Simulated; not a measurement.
# Cu: single points about a listed cell

Aim: see how energy, forces, stress and gap of Cu answer to random distortions, further strains and shifts, swapped elements, distortions that keep the symmetry. Nothing is relaxed unless a step says so.

Method: DFT PBE, scalar-relativistic, plane waves, PAW.

## (1) The structure to begin with

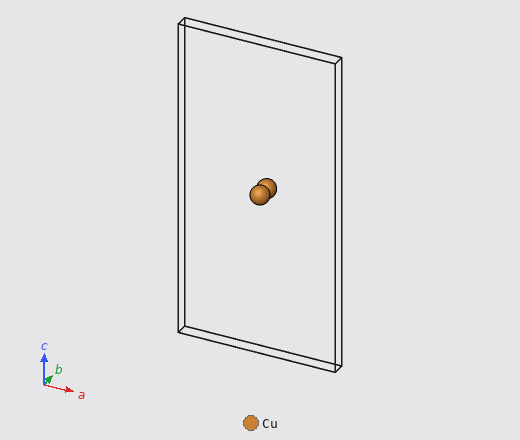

The starting structure, seen slightly off an axis (copper orange). 1×2×1 cells are drawn.

Structure file:

```
CELL_PARAMETERS angstrom
11.57025 0.00000 0.00000
0.00000 2.23821 0.00000
-4.59562 0.00000 21.74339
ATOMIC_POSITIONS crystal
Cu 0.50000 0.50000 0.50000
```

The structure comes from the Materials Project (structure only).

## (2) A change within the space group

Against the listed cell: strain xx, yy, zz, yz, xz, xy = +0.9, +6.9, +4.5, +0.0, -4.0, +0.0 %.

Input file input.yaml:

```yaml
crystal:
  lattice:
    - [11.6710308648, 0.0, -0.4628101581]
    - [0.0, 2.3925592064, 0.0]
    - [-5.5053873604, 0.0, 22.9143631359]
  atoms:
    - { symbol: Cu, position: [0.5, 0.5, 0.5] }
basis:
  ecutwfc: 420
kpoints:
  mp_grid: { grid: [4, 12, 2] }
hamiltonian:
  xc: pbe
scf:
  occupations: { method: gaussian, width: 0.02 }
output:
  forces: true
  stress: true
  eigenvalues: true
  populations: true
```

What it wrote, cut to the lines that bear on the results:

```text
Warning: RAYON_NUM_THREADS=1 ignored (pool sized by the plan → 1); use --threads N
[...]
Pseudopotentials: kind: paw
Pseudopotential: Cu, paw, valence charge 19, recommended cutoff 420 eV (normal), Cu.paw
Functional definition: PBE
[...]
Crystal: 1 atoms, lattice volume = 633.756 Å³
Basis set: ecut = 420 eV, 12159 PW (Γ), exchange–correlation on 160×32×320 points (8 copies of the dense FFT grid, shifted against one another)
Bands: 14, of which v1, the nominal top of the filled ones, is band 10 counted from 1 (9 counted from 0)
Symmetry: 4 space group operations
Space group: P2/m (ITA 10), of the structure as read, at distance tolerance 8.6e-5 Å
k-points: 42 of 96
[...]
SCF iter   1: F=—  HF=-6623.129419 eV  |F-HF|=—  |Δ(HF+E_count)|=         —  Δρ=1.27e-3  dr2=4.92e-3  ethr=1.77e-3  ⟨swp⟩=8.2  Hψ=4289  notcnv=0
[...]
SCF iter  13: F=-6623.130235 eV  HF=-6623.130235 eV  |F-HF|=3.09e-8  |Δ(HF+E_count)|=   5.55e-8  Δρ=7.96e-7  dr2=2.18e-9  ethr=4.14e-10  ⟨swp⟩=6.1  Hψ=2356  notcnv=0
[...]
SCF converged after 13 iterations
an eigenvalue changed by more than its tolerance at an iteration that met the thresholds in force, so the SCF went on 1 time: the last check found none over its tolerance
Free energy (F): -6623.130235 eV
[...]
E sigma→0 (E₀):  -6623.128739 eV
Entropy (-TS):   -0.002993 eV (-2.993 meV/atom)
Fermi energy:    -4.982609 eV
[...]
--- Forces (eV/Å), atoms counted from 1 ---
  atom   1  Cu    -0.00000000     0.00000000     0.00000000
[...]
--- Stress (GPa, compression-positive) ---
       -0.000015      -0.000000      -0.000001
       -0.000000      -0.257883      -0.000000
       -0.000001      -0.000000      -0.000012
  P = ⅓ Tr σ = -0.0860 GPa (-0.860 kbar)
--- Band table (eV; the first three rows and the last of 42) ---
  k-point 0: bands = ["-115.4109", "-72.9166", "-72.7365", "-72.7365", "-7.8357", "-5.7672", "-5.6230", "-5.6230", "-4.9928", "-4.9928", "-1.8067", "-1.7981", "0.1362", "0.5606"]
[...]
--- Löwdin populations: 1 site ---
  site symbol       q [e]
     0     Cu     18.9676
  spilling = 0.001704 (of n_electrons = 19.000000)
```

Wall time 24 s (1 thread of an x86-64 CPU, shared host); peak memory 0.81 GiB.

Site by site:

```
atom  Löwdin electrons
 Cu1             18.97
```

## (3) One element swapped, cell strained: Cu → Co, first probe

What differs from the listed cell: Co takes all sites of Cu, and lengths are scaled by 0.973 as a first guess of the size; strain xx, yy, zz, yz, xz, xy = +2.4, +2.4, +2.4, +0.0, +0.0, +0.0 %.

Input file input.yaml:

```yaml
crystal:
  lattice:
    - [11.5245893161, 0.0, 0.0]
    - [0.0, 2.2293784873, 0.0]
    - [-4.5774862677, 0.0, 21.6575731235]
  atoms:
    - { symbol: Co, position: [0.5, 0.5, 0.5], spin: 3.0 }
basis:
  ecutwfc: 420
kpoints:
  mp_grid: { grid: [2, 8, 1] }
hamiltonian:
  xc: pbe
scf:
  occupations: { method: gaussian, width: 0.1 }
  lower_state_search: "off"
output:
  forces: true
  stress: true
  eigenvalues: true
  populations: true
magnetization:
  spin_polarized: true
```

What it wrote, cut to the lines that bear on the results:

```text
Warning: RAYON_NUM_THREADS=1 ignored (pool sized by the plan → 1); use --threads N
[...]
[... 1 set-up line as earlier in the session ...]
Pseudopotential: Co, paw, valence charge 17, recommended cutoff 420 eV (normal), Co.paw
[... 1 set-up line as earlier in the session ...]
[...]
Crystal: 1 atoms, lattice volume = 556.441 Å³
Basis set: ecut = 420 eV, 10927 PW (Γ), exchange–correlation on 160×30×300 points (8 copies of the dense FFT grid, shifted against one another)
Bands: 14, of which v1, the nominal top of the filled ones, is band 9 counted from 1 (8 counted from 0)
[... 1 set-up line as earlier in the session ...]
Space group: P2/m (ITA 10), of the structure as read, at distance tolerance 8.2e-5 Å
Magnetic group: BNS 10.42 (UNI 49), of the structure as read, at distance tolerance 8.2e-5 Å
k-points: 10 of 16
[...]
Starting moments: Σ|m| = 3 μB on 1 of 1 site
[...]
Absolute magnetization: 2.2854 μB (∫|ρ↑−ρ↓|, with the PAW one-centre terms)
Spin contamination: 0.0142 ħ² per cell (⟨S²⟩ above its minimum at these occupations)
Per-site moments (μB) at R_I (Å): [(2.098739399608585, 0.9196186260112501)]
Free energy (F): -5122.993703 eV
[...]
E sigma→0 (E₀):  -5122.983385 eV
Entropy (-TS):   -0.020637 eV (-20.637 meV/atom)
Fermi energy:    -4.095691 eV
[...]
--- Forces (eV/Å), atoms counted from 1 ---
  atom   1  Co    -0.00000000     0.00000000     0.00000000
[...]
--- Stress (GPa, compression-positive) ---
        0.000057       0.000000      -0.000015
        0.000000      -0.323969       0.000000
       -0.000015       0.000000       0.000098
  P = ⅓ Tr σ = -0.1079 GPa (-1.079 kbar)
--- Band table (eV; the first three rows and the last of 20) ---
  k-point 0 ↑: bands = ["-100.1430", "-63.4231", "-63.4231", "-63.1848", "-8.7216", "-6.5375", "-6.5371", "-6.3246", "-5.1270", "-5.1270", "-2.2229", "-2.2171", "0.1891", "0.6507"]
[...]
--- Löwdin populations: 1 site ---
  site symbol       q [e]    m [muB]
     0     Co     16.9150     2.2758
  spilling = 0.005002 (of n_electrons = 17.000000)
```

Wall time 13 s (1 thread of an x86-64 CPU, shared host); peak memory 0.69 GiB.

By site:

```
atom  moment in the atom's sphere (μB)  Löwdin electrons
 Co1                              2.10             16.91
```

## (4) One element swapped, cell strained: Cu → Co

Input file input.yaml:

```yaml
crystal:
  lattice:
    - [11.5245893161, 0.0, 0.0]
    - [0.0, 2.2293784873, 0.0]
    - [-4.5774862677, 0.0, 21.6575731235]
  atoms:
    - { symbol: Co, position: [0.5, 0.5, 0.5], spin: 2.31 }
basis:
  ecutwfc: 420
kpoints:
  mp_grid: { grid: [4, 18, 2] }
hamiltonian:
  xc: pbe
scf:
  occupations: { method: gaussian, width: 0.1 }
output:
  forces: true
  stress: true
  eigenvalues: true
  populations: true
magnetization:
  spin_polarized: true
```

What it wrote, cut to the lines that bear on the results:

```text
Warning: RAYON_NUM_THREADS=1 ignored (pool sized by the plan → 1); use --threads N
[...]
[... 3 set-up lines as earlier in the session ...]
[...]
Crystal: 1 atoms, lattice volume = 556.441 Å³
Basis set: ecut = 420 eV, 10927 PW (Γ), exchange–correlation on 160×30×300 points (8 copies of the dense FFT grid, shifted against one another)
Bands: 14, of which v1, the nominal top of the filled ones, is band 9 counted from 1 (8 counted from 0)
[... 2 set-up lines as earlier in the session ...]
Magnetic group: BNS 10.42 (UNI 49), of the structure as read, at distance tolerance 8.2e-5 Å
k-points: 60 of 144
[...]
Starting moments: Σ|m| = 2.31 μB on 1 of 1 site
[...]
SCF iter   1: F=—  HF=-5122.054431 eV  |F-HF|=—  |Δ(HF+E_count)|=         —  Δρ=1.07e-2 (↑1.07e-2 ↓4.53e-3)  dr2=1.16e0  dr2_m=1.13e-1  M=2.436 μB ∫|m|=2.445 μB  β_m=0.30  ethr=3.10e-3  ⟨swp⟩=8.3  Hψ=12622  notcnv=0
[...]
WARN: the run takes no state from an SCF along what the orbitals of the run's state read of its open shells (or to have them read: on a GPU, or by another smearing), with the run's symmetry operations kept: the memory left no room for the minimisation of its SCF, so that no field was tried
[...]
SCF converged after 11 iterations
Magnetization: 2.2222 μB (9.6111 up, 7.3889 down)
Absolute magnetization: 2.2631 μB (∫|ρ↑−ρ↓|, with the PAW one-centre terms)
Spin contamination: 0.0149 ħ² per cell (⟨S²⟩ above its minimum at these occupations)
Per-site moments (μB) at R_I (Å): [(2.0860518345969745, 0.9196186260112501)]
Free energy (F): -5122.948634 eV
[...]
E sigma→0 (E₀):  -5122.942271 eV
Entropy (-TS):   -0.012725 eV (-12.725 meV/atom)
Fermi energy:    -4.102219 eV
[...]
--- Forces (eV/Å), atoms counted from 1 ---
  atom   1  Co     0.00000000     0.00000000     0.00000000
[...]
--- Stress (GPa, compression-positive) ---
        0.000092       0.000000      -0.000001
        0.000000      -0.345997       0.000000
       -0.000001       0.000000       0.000092
  P = ⅓ Tr σ = -0.1153 GPa (-1.153 kbar)
--- Band table (eV; the first three rows and the last of 120) ---
  k-point 0 ↑: bands = ["-100.1210", "-63.4174", "-63.4174", "-63.1358", "-8.7201", "-6.5353", "-6.5352", "-6.3060", "-5.1110", "-5.1110", "-2.2233", "-2.2175", "0.1917", "0.6523"]
[...]
--- Löwdin populations: 1 site ---
  site symbol       q [e]    m [muB]
     0     Co     16.9116     2.2491
  spilling = 0.005198 (of n_electrons = 17.000000)
```

It took 70 s on 1 thread of an x86-64 CPU, shared host; peak memory 1.2 GiB.

Site by site:

```
atom  moment in the atom's sphere (μB)  Löwdin electrons
 Co1                              2.09             16.91
```

## (5) A change within the space group

What differs from the listed cell: strain xx, yy, zz, yz, xz, xy = -6.7, +4.0, -3.4, +0.0, -5.7, +0.0 %.

Input file input.yaml:

```yaml
crystal:
  lattice:
    - [10.7951626406, 0.0, -0.6588102601]
    - [0.0, 2.3270915025, 0.0]
    - [-5.5258316266, 0.0, 21.2744853261]
  atoms:
    - { symbol: Cu, position: [0.5, 0.5, 0.5] }
basis:
  ecutwfc: 420
kpoints:
  mp_grid: { grid: [4, 12, 2] }
hamiltonian:
  xc: pbe
scf:
  occupations: { method: gaussian, width: 0.02 }
output:
  forces: true
  stress: true
  eigenvalues: true
```

What it wrote, cut to the lines that bear on the results:

```text
Warning: RAYON_NUM_THREADS=1 ignored (pool sized by the plan → 1); use --threads N
[...]
[... 3 set-up lines as earlier in the session ...]
[...]
Crystal: 1 atoms, lattice volume = 525.972 Å³
Basis set: ecut = 420 eV, 10239 PW (Γ), exchange–correlation on 150×32×300 points (8 copies of the dense FFT grid, shifted against one another)
Bands: 14, of which v1, the nominal top of the filled ones, is band 10 counted from 1 (9 counted from 0)
[... 1 set-up line as earlier in the session ...]
Space group: P2/m (ITA 10), of the structure as read, at distance tolerance 8.1e-5 Å
k-points: 42 of 96
[...]
SCF iter   1: F=—  HF=-6623.150531 eV  |F-HF|=—  |Δ(HF+E_count)|=         —  Δρ=3.53e-3  dr2=3.74e-2  ethr=1.77e-3  ⟨swp⟩=7.9  Hψ=4166  notcnv=0
[...]
SCF iter  20: F=-6623.149689 eV  HF=-6623.149689 eV  |F-HF|=1.55e-9  |Δ(HF+E_count)|=   7.60e-8  Δρ=8.11e-7  dr2=2.03e-9  ethr=3.04e-10  ⟨swp⟩=5.3  Hψ=2334  notcnv=0
[...]
SCF converged after 20 iterations
an eigenvalue changed by more than its tolerance at an iteration that met the thresholds in force, so the SCF went on 2 times, its first undamped step at iteration 17: the last check found none over its tolerance
Free energy (F): -6623.149689 eV
[...]
E sigma→0 (E₀):  -6623.148204 eV
Entropy (-TS):   -0.002971 eV (-2.971 meV/atom)
Fermi energy:    -4.941129 eV
[...]
--- Forces (eV/Å), atoms counted from 1 ---
  atom   1  Cu    -0.00000000     0.00000000    -0.00000000
[...]
--- Stress (GPa, compression-positive) ---
       -0.000018      -0.000000      -0.000006
       -0.000000      -0.108780      -0.000000
       -0.000006      -0.000000      -0.000013
  P = ⅓ Tr σ = -0.0363 GPa (-0.363 kbar)
--- Band table (eV; the first three rows and the last of 42) ---
  k-point 0: bands = ["-115.4649", "-72.9651", "-72.7769", "-72.7769", "-8.0233", "-5.8226", "-5.6654", "-5.6654", "-4.9489", "-4.9489", "-1.7988", "-1.7831", "0.1955", "0.6750"]
[...]
```

Wall time 24 s (1 thread of an x86-64 CPU, shared host); peak memory 0.75 GiB.

(Continued in part 2 of 2.)
